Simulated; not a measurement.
# Geometry relaxation of C6HN (part 1 of 6)

C6HN (slab, 8 atoms in the cell), computed with DFT PBE+D3(BJ), scalar-relativistic, plane waves, PAW, spin-polarised.

The structure derives from an entry of the Crystallography Open Database. The input holds or restrains some coordinates. Forces given for the steps count only the free coordinates. It belongs to a series of runs on one base structure; here: NH put at a top C site. Figures and captions count atoms from 1; the log counts them from 0 in places.

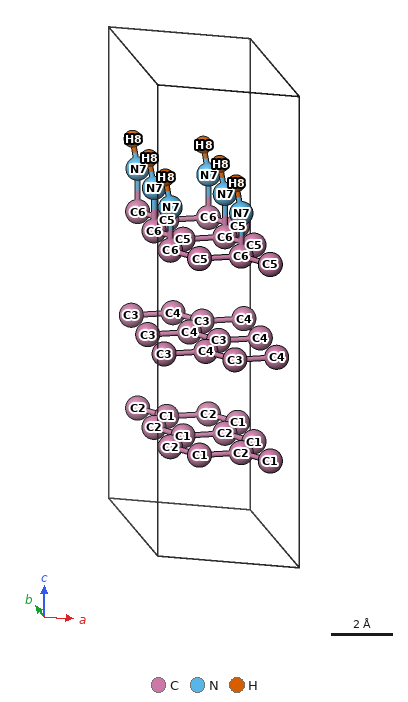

*The input geometry (ball-and-stick view of the 2 × 3 repeat of the cell, with the vacuum cut short, seen slightly off an axis; atoms are numbered from 1 in the order of the input). An atom can appear more than once, as a periodic image.*

## Results in brief

```tsv
quantity	value
outcome	converged under the restraints of the input
electrons treated	30
free energy	−1903.3861 eV
work function, top face	4.51 eV
work function, bottom face	4.21 eV
Fermi energy	0.781 eV
gap on the k-point mesh	none (metallic)
net moment of the cell	0.00 μB
integrated absolute moment	0.00 μB
final volume	140.94 Å³
work function (upper face)	4.51 eV
largest force (length of the vector) at the end, held atoms and coordinates included	0.088 eV/Å
hardware	2 threads of Intel Xeon (Granite Rapids), 32 GiB of memory available, shared host
wall time	18 min (CPU time 34 min)
peak memory	1.3 GiB
```

The electronic state found may not be the lowest one. Notes on the run: a screening estimate came out negative during mixing; some starting moments were not kept; the exchange-correlation potential is rough where the density is thin.

## The input
```yaml
crystal:
  lattice:
    - [2.4656258801, 0.0, 0.0]
    - [-1.2328129401, 2.1341717703, 0.0]
    - [0.0, 0.0, 26.7842703175]
  atoms:
    - { symbol: C, position: [0.6666996623, 0.3333993246, 0.3173504411] }
    - { symbol: C, position: [0.3333003377, 0.6666006754, 0.3173504411] }
    - { symbol: C, position: [0.1666996623, 0.3333993246, 0.443996981] }
    - { symbol: C, position: [0.8333003377, 0.6666006754, 0.443996981] }
    - { symbol: C, position: [0.6666996623, 0.3333993246, 0.5706435209] }
    - { symbol: C, position: [0.3333003377, 0.6666006754, 0.5706435209] }
    - { symbol: "N", position: [0.3333003377, 0.6666006754, 0.625899833], spin: 2.0 }
    - { symbol: H, position: [0.2670634864, 0.690837859, 0.663235179] }
basis:
  ecutwfc: 420
kpoints:
  mp_grid: { grid: [12, 12, 1] }
hamiltonian:
  xc: pbe
  dispersion: d3bj
scf:
  occupations: { method: gaussian, width: 0.05 }
output:
  forces: true
  eigenvalues: true
  populations: true
  write_density: true
  write_potential: true
  elf: true
  volumetric_format: npy
magnetization:
  spin_polarized: true
relax:
  adjacent_minimum: "off"
  f_tol: 0.03
  max_steps: 70
  constraints: [{ sites: [0, 1] }]
efield:
  axis: 3
  dipole_correction: true
  ramp_width: 0.04
```

Command:
```bash
dft run input.yaml --threads 2 --pin off --max-ram 5120MiB --backend cpu --events-out ev --progress --plain --runs-dir out
```

## Log
```
Engine: dft, x86_64-unknown-linux-gnu
Pseudopotentials: kind: paw
Pseudopotential: C, paw, valence charge 4, recommended cutoff 420 eV (normal), C.paw
Pseudopotential: N, paw, valence charge 5, recommended cutoff 420 eV (normal), N.paw
Pseudopotential: H, paw, valence charge 1, recommended cutoff 420 eV (normal), H.paw
Functional definition: PBE
  parameter kappa = 0.804
  parameter beta = 0.06672455060314922
  exchange = pbe_x(kappa = kappa, mu = beta*pi^2/3)
  correlation = pbe_c(beta = beta)
Crystal: 8 atoms, lattice volume = 140.941 Å³
Basis set: ecut = 420 eV, 2675 PW (Γ), exchange–correlation on 36×36×360 points (8 copies of the dense FFT grid, shifted against one another)
Bands: 24, of which v1, the nominal top of the filled ones, is band 15 counted from 1 (14 counted from 0)
Symmetry: 1 space group operations
k-points: 74 of 144 (time reversal used)
Non-local potential: C, projectors of the file, l = 0: 2, l = 1: 2, l = 2: 1
Non-local potential: N, projectors of the file, l = 0: 2, l = 1: 2, l = 2: 1
Non-local potential: H, projectors of the file, l = 0: 2, l = 1: 1
PAW form: soft (Blöchl's): semilocal exchange-correlation on the pseudo side does not see the compensation charge
PAW one-centre angular grid: C, 110 points (default); XC on 64 Gauss nodes
PAW one-centre angular grid: N, 110 points (default); XC on 64 Gauss nodes
PAW one-centre angular grid: H, 110 points (default); XC on 64 Gauss nodes
Starting moments: Σ|m| = 2 μB on 1 of 8 sites
Initial wavefunctions: pseudopotential atomic-orbital guess
Functional: x = pbe(κ = 0.804, μ = 0.2195149727645171), c = pbe(β = 0.06672455060314922)
```
